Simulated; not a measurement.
## Molecular dynamics, with input and output: BF4 (charge −1)

BF4, charge −1, computed with RKS B3LYP-D4/cc-pVDZ.

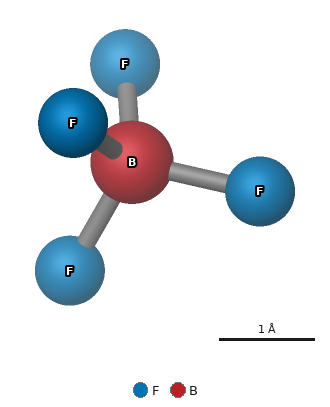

Fig. 1: The input geometry (ball-and-stick view, seen at a tilt). Bond lengths as drawn: B–F 1.41 Å.

### Results in brief

- outcome: finished
- mean temperature over the second half: 208 K
- trajectory: 40 steps, 20 fs
- ensemble: nvt_langevin
- temperature in the input: 300 K
- time step: 0.5 fs
- potential energy (last step): −11552.0908 eV
- mean-field energy (last step): −11551.9784 eV
- dispersion energy (last step): −0.1124 eV
- SCF solution under orbital rotations (last step): stable
- largest force (length of the vector) (last step): 1.485 eV/Å
- hardware: 4 threads of Arm Neoverse V1, 23 GiB of memory available, shared host
- wall time: 25 s (CPU time 91 s)
- peak memory: 0.42 GiB

### Remarks

So short a trajectory is not equilibrated. The logged temperature at the start can lie below the typed one, since it is counted over all degrees of freedom. The mean temperature stays far from the 300 K of the thermostat over the second half: the run isn't equilibrated.

### Input file
```yaml
crystal:
  periodic: [false, false, false]
  atoms:
    - {symbol: F, position_ang: [-0.071453, 0.109232, -1.399746]}
    - {symbol: F, position_ang: [0.582750, 1.163595, 0.531680]}
    - {symbol: B, position_ang: [0.000018, -0.000021, -0.000020]}
    - {symbol: F, position_ang: [-1.294757, -0.157385, 0.524446]}
    - {symbol: F, position_ang: [0.783541, -1.115519, 0.343539]}
basis:
  gaussian: {orbitals: cc-pVDZ}
total_charge: -1
hamiltonian: {xc: {name: B3LYP}, dispersion: d4}
md: {n_steps: 40, timestep: 0.5, temperature: 300, ensemble: nvt_langevin, seed: 276, friction: 0.05, initial_velocities: maxwell_boltzmann}
```

Launched with:
```bash
dft run in.yaml --threads 4 --pin off --events-out ev --progress --plain --max-ram 9574MiB
```

### What the program printed
```
Functional definition: B3LYP
  name "B3LYP"
  cite "Stephens, Devlin, Chabalowski & Frisch, J. Phys. Chem. 98, 11623 (1994) doi:10.1021/j100096a001"
  cite "Becke, Phys. Rev. A 38, 3098 (1988) doi:10.1103/PhysRevA.38.3098"
  cite "Lee, Yang & Parr, Phys. Rev. B 37, 785 (1988) doi:10.1103/PhysRevB.37.785"
  cite "Vosko, Wilk & Nusair, Can. J. Phys. 58, 1200 (1980) doi:10.1139/p80-159"
  parameter a0 = 0.2
  parameter ax = 0.72
  parameter ac = 0.81
  exchange = (1 - a0 - ax)*slater_x + ax*b88_x + a0*exact_x
  correlation = (1 - ac)*vwn_rpa_c + ac*lyp_c
688 factors; integrals over basis functions are off by at most 2.9e-4 eV
mean field evaluation 1: about -11551.5021 eV, gradient 1.8e1 eV
mean field evaluation 2: about -11551.3389 eV, gradient 2.2e1 eV
mean field evaluation 4: about -11552.0242 eV, gradient 1.7e-1 eV
mean field evaluation 8: about -11552.0820 eV, gradient 4.6e-3 eV
mean field -11552.08198098 eV, -424.5311825187 hartree, gradient 8.0e-6 eV, S^2 0.000000; 0 other end points of the search recorded, 0 dependent functions left out
the calculation of the forces begins
reference -11552.08214749 eV, -424.5311886376 hartree; 21, 21 occupied and 49, 49 virtual orbitals, 688 factors
md step     0: t =     0.00 fs  T =   240.0 K  F+E_penalty+E_count = -11552.19501230 eV  E_kin = 0.155112 eV  (24 SCF iters)
these checks for a lower state are left out or cut short: starts, cluster_reference, orbital_swaps, neighbouring_geometries, increment
688 factors; integrals over basis functions are off by at most 2.9e-4 eV
mean field evaluation 16: about -11552.0247 eV, gradient 8.7e-4 eV
mean field -11552.08240444 eV, -424.5311980803 hartree, gradient 2.2e-5 eV, S^2 0.000000; 0 other end points of the search recorded, 0 dependent functions left out
the calculation of the forces begins
reference -11552.08257094 eV, -424.5312041993 hartree; 21, 21 occupied and 49, 49 virtual orbitals, 688 factors
md step     1: t =     0.50 fs  T =   231.9 K  F+E_penalty+E_count = -11552.19542412 eV  E_kin = 0.149877 eV  (28 SCF iters)
[... from here on the SCF iterations and repeated set-up lines of each step are left out, up to the last step ...]
md step     2: t =     1.00 fs  T =   245.9 K  F+E_penalty+E_count = -11552.19478421 eV  E_kin = 0.158906 eV  (28 SCF iters)
md step     3: t =     1.50 fs  T =   273.1 K  F+E_penalty+E_count = -11552.19322255 eV  E_kin = 0.176509 eV  (28 SCF iters)
md step     4: t =     2.00 fs  T =   242.3 K  F+E_penalty+E_count = -11552.19121456 eV  E_kin = 0.156575 eV  (28 SCF iters)
md step     5: t =     2.50 fs  T =   245.6 K  F+E_penalty+E_count = -11552.18918194 eV  E_kin = 0.158701 eV  (28 SCF iters)
md step     6: t =     3.00 fs  T =   237.4 K  F+E_penalty+E_count = -11552.18646691 eV  E_kin = 0.153410 eV  (28 SCF iters)
md step     7: t =     3.50 fs  T =   249.4 K  F+E_penalty+E_count = -11552.18337924 eV  E_kin = 0.161164 eV  (28 SCF iters)
md step     8: t =     4.00 fs  T =   239.1 K  F+E_penalty+E_count = -11552.17964430 eV  E_kin = 0.154532 eV  (29 SCF iters)
md step     9: t =     4.50 fs  T =   229.2 K  F+E_penalty+E_count = -11552.17541020 eV  E_kin = 0.148123 eV  (28 SCF iters)
md step    10: t =     5.00 fs  T =   193.0 K  F+E_penalty+E_count = -11552.17183617 eV  E_kin = 0.124733 eV  (22 SCF iters)
md step    11: t =     5.50 fs  T =   180.4 K  F+E_penalty+E_count = -11552.16885728 eV  E_kin = 0.116588 eV  (22 SCF iters)
md step    12: t =     6.00 fs  T =   146.6 K  F+E_penalty+E_count = -11552.16564990 eV  E_kin = 0.094743 eV  (22 SCF iters)
md step    13: t =     6.50 fs  T =   161.7 K  F+E_penalty+E_count = -11552.16273767 eV  E_kin = 0.104483 eV  (22 SCF iters)
md step    14: t =     7.00 fs  T =   210.3 K  F+E_penalty+E_count = -11552.16015600 eV  E_kin = 0.135943 eV  (22 SCF iters)
md step    15: t =     7.50 fs  T =   222.8 K  F+E_penalty+E_count = -11552.15679685 eV  E_kin = 0.143995 eV  (22 SCF iters)
md step    16: t =     8.00 fs  T =   191.5 K  F+E_penalty+E_count = -11552.15233295 eV  E_kin = 0.123760 eV  (22 SCF iters)
md step    17: t =     8.50 fs  T =   194.2 K  F+E_penalty+E_count = -11552.14828977 eV  E_kin = 0.125542 eV  (22 SCF iters)
md step    18: t =     9.00 fs  T =   194.1 K  F+E_penalty+E_count = -11552.14523154 eV  E_kin = 0.125416 eV  (25 SCF iters)
md step    19: t =     9.50 fs  T =   206.7 K  F+E_penalty+E_count = -11552.14227019 eV  E_kin = 0.133566 eV  (29 SCF iters)
md step    20: t =    10.00 fs  T =   216.4 K  F+E_penalty+E_count = -11552.13842344 eV  E_kin = 0.139859 eV  (29 SCF iters)
md step    21: t =    10.50 fs  T =   220.1 K  F+E_penalty+E_count = -11552.13389382 eV  E_kin = 0.142251 eV  (28 SCF iters)
md step    22: t =    11.00 fs  T =   226.5 K  F+E_penalty+E_count = -11552.12908755 eV  E_kin = 0.146390 eV  (28 SCF iters)
md step    23: t =    11.50 fs  T =   205.1 K  F+E_penalty+E_count = -11552.12416750 eV  E_kin = 0.132538 eV  (29 SCF iters)
md step    24: t =    12.00 fs  T =   197.2 K  F+E_penalty+E_count = -11552.11940489 eV  E_kin = 0.127445 eV  (29 SCF iters)
md step    25: t =    12.50 fs  T =   176.3 K  F+E_penalty+E_count = -11552.11477484 eV  E_kin = 0.113922 eV  (23 SCF iters)
md step    26: t =    13.00 fs  T =   214.3 K  F+E_penalty+E_count = -11552.10930894 eV  E_kin = 0.138478 eV  (23 SCF iters)
md step    27: t =    13.50 fs  T =   170.8 K  F+E_penalty+E_count = -11552.10320126 eV  E_kin = 0.110373 eV  (23 SCF iters)
md step    28: t =    14.00 fs  T =   157.2 K  F+E_penalty+E_count = -11552.09768205 eV  E_kin = 0.101603 eV  (21 SCF iters)
md step    29: t =    14.50 fs  T =   155.5 K  F+E_penalty+E_count = -11552.09246665 eV  E_kin = 0.100528 eV  (21 SCF iters)
md step    30: t =    15.00 fs  T =   161.7 K  F+E_penalty+E_count = -11552.08731141 eV  E_kin = 0.104524 eV  (22 SCF iters)
md step    31: t =    15.50 fs  T =   189.3 K  F+E_penalty+E_count = -11552.08293617 eV  E_kin = 0.122321 eV  (21 SCF iters)
md step    32: t =    16.00 fs  T =   192.8 K  F+E_penalty+E_count = -11552.08031755 eV  E_kin = 0.124575 eV  (22 SCF iters)
md step    33: t =    16.50 fs  T =   218.1 K  F+E_penalty+E_count = -11552.07884210 eV  E_kin = 0.140926 eV  (29 SCF iters)
md step    34: t =    17.00 fs  T =   247.4 K  F+E_penalty+E_count = -11552.07825012 eV  E_kin = 0.159903 eV  (28 SCF iters)
md step    35: t =    17.50 fs  T =   195.4 K  F+E_penalty+E_count = -11552.07800696 eV  E_kin = 0.126309 eV  (29 SCF iters)
md step    36: t =    18.00 fs  T =   188.4 K  F+E_penalty+E_count = -11552.07861009 eV  E_kin = 0.121737 eV  (28 SCF iters)
md step    37: t =    18.50 fs  T =   231.2 K  F+E_penalty+E_count = -11552.08078722 eV  E_kin = 0.149425 eV  (28 SCF iters)
md step    38: t =    19.00 fs  T =   253.4 K  F+E_penalty+E_count = -11552.08383641 eV  E_kin = 0.163747 eV  (24 SCF iters)
md step    39: t =    19.50 fs  T =   265.2 K  F+E_penalty+E_count = -11552.08732558 eV  E_kin = 0.171403 eV  (28 SCF iters)
these checks for a lower state are left out or cut short: starts, cluster_reference, orbital_swaps, neighbouring_geometries, increment
688 factors; integrals over basis functions are off by at most 2.9e-4 eV
mean field -11551.97823048 eV, -424.5273697580 hartree, gradient 1.9e-5 eV, S^2 0.000000; 0 other end points of the search recorded, 0 dependent functions left out
the calculation of the forces begins
reference -11551.97839758 eV, -424.5273758988 hartree; 21, 21 occupied and 49, 49 virtual orbitals, 688 factors
688 factors; integrals over basis functions are off by at most 2.9e-4 eV
mean field evaluation 320: about -11551.9782 eV, gradient 3.4e-4 eV
mean field -11551.97823048 eV, -424.5273697580 hartree, gradient 1.9e-5 eV, S^2 0.000000; 1 other end points of the search recorded, 0 dependent functions left out
the calculation of the forces begins
reference -11551.97839758 eV, -424.5273758988 hartree; 21, 21 occupied and 49, 49 virtual orbitals, 688 factors
md step    40: t =    20.00 fs  T =   287.6 K  F+E_penalty+E_count = -11552.09060406 eV  E_kin = 0.185908 eV  (26 SCF iters)
```

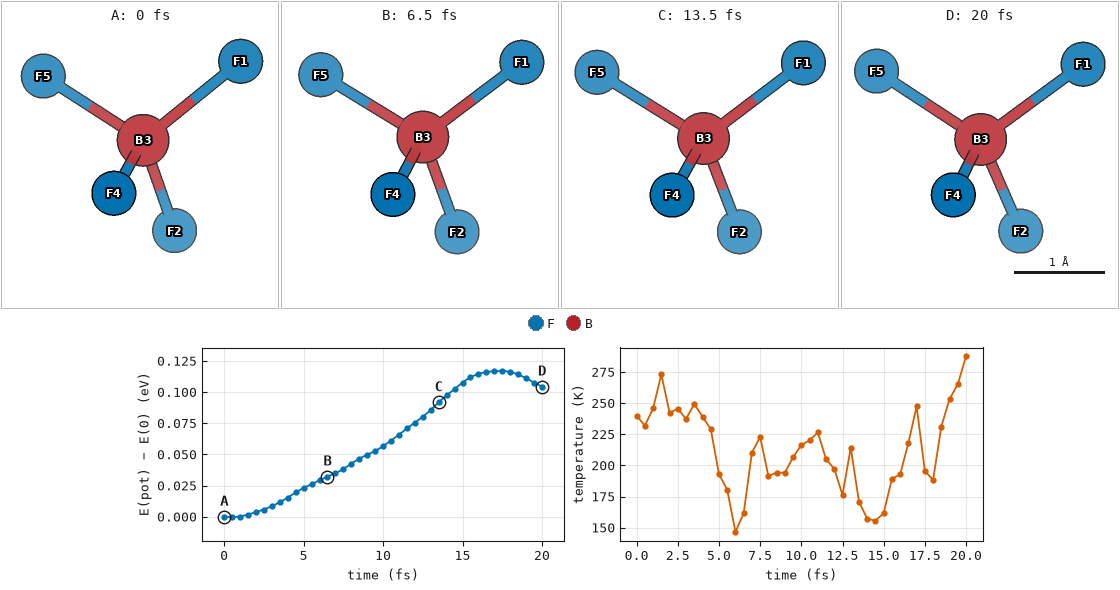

Fig. 2: Frames of the molecular dynamics (ball-and-stick, seen at a tilt) above the curves, on which the letters mark them. The trajectory kept here has 41 frames over 20 fs. The temperature starts at 240 K, ranges from 147 to 288 K and averages 208 K over the second half. The potential energy ends 0.104 eV above its first value. After an unweighted best fit of the last frame on the first, the root-mean-square displacement is 0.06 Å.

```
Total energy: -11552.09077116 eV, -424.5315055516 hartree
Atom 0 at    -0.085510     0.205423    -1.414000 Å, force     0.030153    -0.680167    -0.062418 eV/Å
Atom 1 at     0.574169     1.235665     0.458775 Å, force     0.459076    -0.521858     0.566815 eV/Å
Atom 2 at     0.019300     0.014395    -0.009743 Å, force    -0.295625     0.153730    -0.211698 eV/Å
Atom 3 at    -1.290296    -0.106788     0.546380 Å, force     0.390645    -0.295690    -0.053541 eV/Å
Atom 4 at     0.798768    -1.179403     0.307310 Å, force    -0.584250     1.343986    -0.239158 eV/Å
Dipole moment:     0.013315    -0.009245     0.010837 e Å
```

### Trajectory as extended XYZ (Å, eV, eV/Å), 18 of the 41 frames kept, from step=0 to step=40
```
5
Properties=species:S:1:pos:R:3:forces:R:3 step=0 time_fs=0.0 energy=-11552.19501 temperature=240.0
F    -0.0715    0.1092   -1.3997   -0.0236   0.0361  -0.4630
F     0.5827    1.1636    0.5317    0.1927   0.3849   0.1759
B     0.0000    0.0000    0.0000    0.0000   0.0001   0.0000
F    -1.2948   -0.1574    0.5244   -0.4283  -0.0521   0.1735
F     0.7835   -1.1155    0.3435    0.2592  -0.3690   0.1137
5
Properties=species:S:1:pos:R:3:forces:R:3 step=2 time_fs=1.0 energy=-11552.19478 temperature=245.9
F    -0.0719    0.1122   -1.3980   -0.0429  -0.0075  -0.6261
F     0.5803    1.1668    0.5275    0.1959   0.2515   0.1396
B     0.0017   -0.0044   -0.0064   -0.0763   0.1443   0.3292
F    -1.2944   -0.1566    0.5305   -0.3169  -0.0780   0.0829
F     0.7837   -1.1207    0.3413    0.2402  -0.3103   0.0744
5
Properties=species:S:1:pos:R:3:forces:R:3 step=5 time_fs=2.5 energy=-11552.18918 temperature=245.6
F    -0.0766    0.1184   -1.3975   -0.0452  -0.0787  -0.7773
F     0.5771    1.1732    0.5210    0.2000   0.0314   0.0850
B     0.0041   -0.0107   -0.0143   -0.2049   0.3991   0.6872
F    -1.2937   -0.1544    0.5382   -0.1832  -0.1184  -0.0167
F     0.7819   -1.1285    0.3367    0.2332  -0.2333   0.0218
5
Properties=species:S:1:pos:R:3:forces:R:3 step=7 time_fs=3.5 energy=-11552.18338 temperature=249.4
F    -0.0814    0.1238   -1.3978   -0.0359  -0.1267  -0.8192
F     0.5755    1.1790    0.5175    0.1853  -0.1294   0.0432
B     0.0050   -0.0139   -0.0182   -0.2813   0.5906   0.8516
F    -1.2934   -0.1535    0.5426   -0.1108  -0.1362  -0.0653
F     0.7801   -1.1319    0.3342    0.2427  -0.1982  -0.0103
5
Properties=species:S:1:pos:R:3:forces:R:3 step=9 time_fs=4.5 energy=-11552.17541 temperature=229.2
F    -0.0862    0.1292   -1.3992   -0.0235  -0.1793  -0.8206
F     0.5727    1.1849    0.5152    0.1698  -0.2866  -0.0119
B     0.0057   -0.0170   -0.0223   -0.3720   0.7764   1.0271
F    -1.2940   -0.1527    0.5478   -0.0150  -0.1543  -0.1363
F     0.7790   -1.1344    0.3336    0.2407  -0.1563  -0.0583
5
Properties=species:S:1:pos:R:3:forces:R:3 step=12 time_fs=6.0 energy=-11552.16565 temperature=146.6
F    -0.0907    0.1365   -1.4022   -0.0025  -0.2457  -0.7509
F     0.5694    1.1936    0.5110    0.1654  -0.4526  -0.0524
B     0.0078   -0.0176   -0.0263   -0.5113   0.8605   1.1753
F    -1.2963   -0.1515    0.5538    0.1620  -0.1562  -0.2388
F     0.7783   -1.1393    0.3338    0.1864  -0.0060  -0.1331
5
Properties=species:S:1:pos:R:3:forces:R:3 step=14 time_fs=7.0 energy=-11552.16016 temperature=210.3
F    -0.0918    0.1416   -1.4052    0.0009  -0.2943  -0.6387
F     0.5672    1.1982    0.5086    0.1609  -0.5408  -0.0639
B     0.0085   -0.0176   -0.0274   -0.5727   0.8804   1.1939
F    -1.2990   -0.1504    0.5581    0.2936  -0.1599  -0.3126
F     0.7793   -1.1428    0.3337    0.1173   0.1145  -0.1788
5
Properties=species:S:1:pos:R:3:forces:R:3 step=16 time_fs=8.0 energy=-11552.15233 temperature=191.5
F    -0.0925    0.1473   -1.4086    0.0133  -0.3470  -0.5025
F     0.5653    1.2032    0.5064    0.1598  -0.6303  -0.0724
B     0.0098   -0.0166   -0.0284   -0.6341   0.8433   1.2059
F    -1.3020   -0.1495    0.5617    0.4408  -0.1569  -0.3887
F     0.7806   -1.1483    0.3346    0.0202   0.2911  -0.2422
5
Properties=species:S:1:pos:R:3:forces:R:3 step=19 time_fs=9.5 energy=-11552.14227 temperature=206.7
F    -0.0922    0.1559   -1.4122    0.0219  -0.3866  -0.3817
F     0.5663    1.2089    0.5022    0.1630  -0.6790  -0.0502
B     0.0113   -0.0098   -0.0298   -0.6355   0.5709   1.2306
F    -1.3052   -0.1473    0.5642    0.6095  -0.1225  -0.4622
F     0.7829   -1.1573    0.3346   -0.1589   0.6172  -0.3365
5
Properties=species:S:1:pos:R:3:forces:R:3 step=21 time_fs=10.5 energy=-11552.13389 temperature=220.1
F    -0.0916    0.1604   -1.4134    0.0209  -0.4010  -0.3341
F     0.5676    1.2124    0.4980    0.1748  -0.6695  -0.0108
B     0.0120   -0.0032   -0.0301   -0.5885   0.2937   1.2320
F    -1.3059   -0.1460    0.5655    0.6884  -0.0908  -0.4892
F     0.7857   -1.1642    0.3351   -0.2955   0.8678  -0.3979
5
Properties=species:S:1:pos:R:3:forces:R:3 step=24 time_fs=12.0 energy=-11552.11940 temperature=197.2
F    -0.0905    0.1679   -1.4153    0.0247  -0.4236  -0.2455
F     0.5707    1.2182    0.4915    0.1898  -0.6450   0.0616
B     0.0130    0.0068   -0.0290   -0.5228  -0.0537   1.1346
F    -1.3067   -0.1423    0.5648    0.7816  -0.0561  -0.4940
F     0.7912   -1.1719    0.3349   -0.4734   1.1784  -0.4567
5
Properties=species:S:1:pos:R:3:forces:R:3 step=26 time_fs=13.0 energy=-11552.10931 temperature=214.3
F    -0.0890    0.1726   -1.4163    0.0202  -0.4385  -0.1968
F     0.5724    1.2221    0.4866    0.2099  -0.6146   0.1205
B     0.0143    0.0130   -0.0280   -0.5211  -0.2307   1.0440
F    -1.3073   -0.1390    0.5647    0.8431  -0.0388  -0.4983
F     0.7941   -1.1750    0.3336   -0.5521   1.3225  -0.4695
5
Properties=species:S:1:pos:R:3:forces:R:3 step=28 time_fs=14.0 energy=-11552.09768 temperature=157.2
F    -0.0875    0.1765   -1.4167    0.0224  -0.4512  -0.1876
F     0.5747    1.2261    0.4812    0.2293  -0.5996   0.1749
B     0.0170    0.0179   -0.0278   -0.5836  -0.3571   0.9901
F    -1.3086   -0.1356    0.5637    0.9280  -0.0201  -0.5055
F     0.7954   -1.1777    0.3320   -0.5962   1.4280  -0.4719
5
Properties=species:S:1:pos:R:3:forces:R:3 step=31 time_fs=15.5 energy=-11552.08294 temperature=189.3
F    -0.0865    0.1836   -1.4147    0.0322  -0.4748  -0.2815
F     0.5745    1.2294    0.4748    0.3122  -0.5274   0.2748
B     0.0206    0.0233   -0.0281   -0.6835  -0.4944   0.9482
F    -1.3091   -0.1283    0.5598    0.9705  -0.0364  -0.4777
F     0.7958   -1.1815    0.3280   -0.6314   1.5329  -0.4638
5
Properties=species:S:1:pos:R:3:forces:R:3 step=33 time_fs=16.5 energy=-11552.07884 temperature=218.1
F    -0.0849    0.1894   -1.4133    0.0311  -0.5113  -0.2639
F     0.5745    1.2316    0.4706    0.3680  -0.4804   0.3661
B     0.0216    0.0253   -0.0244   -0.6622  -0.5207   0.7463
F    -1.3067   -0.1231    0.5576    0.9187  -0.0685  -0.4145
F     0.7969   -1.1839    0.3248   -0.6557   1.5810  -0.4340
5
Properties=species:S:1:pos:R:3:forces:R:3 step=35 time_fs=17.5 energy=-11552.07801 temperature=195.4
F    -0.0838    0.1955   -1.4134    0.0371  -0.5600  -0.1659
F     0.5742    1.2333    0.4667    0.4270  -0.4362   0.4605
B     0.0224    0.0258   -0.0187   -0.6209  -0.4852   0.4199
F    -1.3029   -0.1176    0.5547    0.8241  -0.1162  -0.3255
F     0.7980   -1.1854    0.3211   -0.6673   1.5976  -0.3890
5
Properties=species:S:1:pos:R:3:forces:R:3 step=38 time_fs=19.0 energy=-11552.08384 temperature=253.4
F    -0.0852    0.2021   -1.4141    0.0499  -0.6413  -0.0569
F     0.5751    1.2343    0.4619    0.4553  -0.4818   0.5374
B     0.0226    0.0191   -0.0122   -0.5168  -0.1361  -0.0017
F    -1.2973   -0.1108    0.5493    0.6471  -0.2200  -0.1771
F     0.7996   -1.1834    0.3132   -0.6356   1.4793  -0.3017
5
Properties=species:S:1:pos:R:3:forces:R:3 step=40 time_fs=20.0 energy=-11552.09060 temperature=287.6
F    -0.0855    0.2054   -1.4140    0.0302  -0.6802  -0.0624
F     0.5742    1.2357    0.4588    0.4591  -0.5219   0.5668
B     0.0193    0.0144   -0.0097   -0.2956   0.1537  -0.2117
F    -1.2903   -0.1068    0.5464    0.3906  -0.2957  -0.0535
F     0.7988   -1.1794    0.3073   -0.5843   1.3440  -0.2392
```
